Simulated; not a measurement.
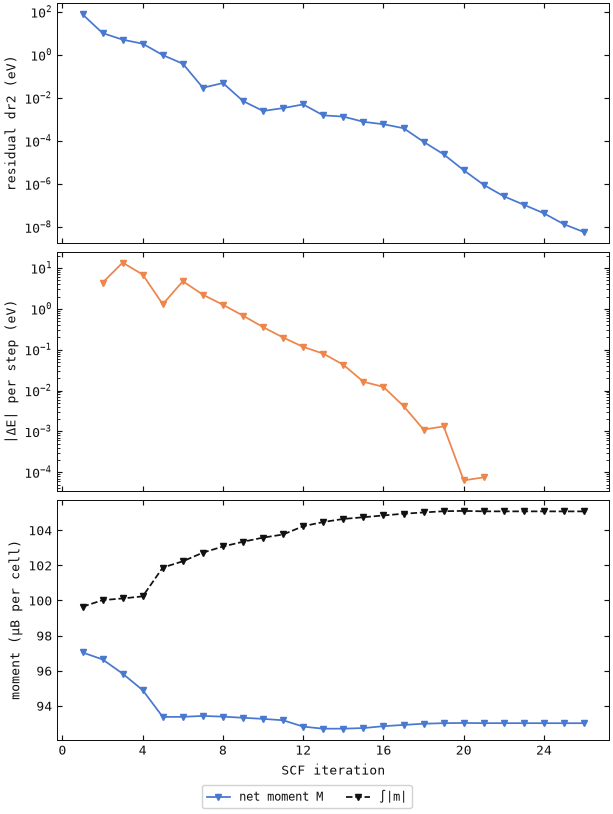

The plot shows the SCF iterations of a calculation: density residual dr2, step-to-step change of the Harris–Foulkes energy, magnetic moments. Energy differences below 3 × 10⁻⁶ eV aren't drawn. dr2 is the charge part; the magnetisation has a residual of its own.

GdFe$_{4}$B (P6/mmm, 36 atoms in the cell); DFT r2SCAN, scalar-relativistic, plane waves, PAW; cutoff 500 eV, 3×3×3 k-mesh, Gaussian smearing of 0.05 eV, collinear spins.

Was self-consistency reached?

Answer. It did not finish: the time limit cut it off after 26 iterations. The residual is still falling at the last step (down to 6 × 10⁻⁹). The program keeps the magnetisation out of the quasi-Newton mixer until iteration 11 and then restarts the mixer with it. From the first spectrum the program read the system as a metal and chose the Kerker preconditioner.

What is the residual at the start and at the end?

Answer. It starts near 80 and ends near 6 × 10⁻⁹ eV.

What happens to the magnetisation?

Answer. The net moment goes from 97.0 to 93.0 μB per cell, though in an unconverged run this needn't be final.

Cost: the r2SCAN single point behind this (36 atoms in its input) was stopped at its time limit after 2.5 min of wall time on 8 threads of Arm Neoverse V2, with a peak memory of 8.1 GiB. The host was shared with other jobs. The program was a development build.
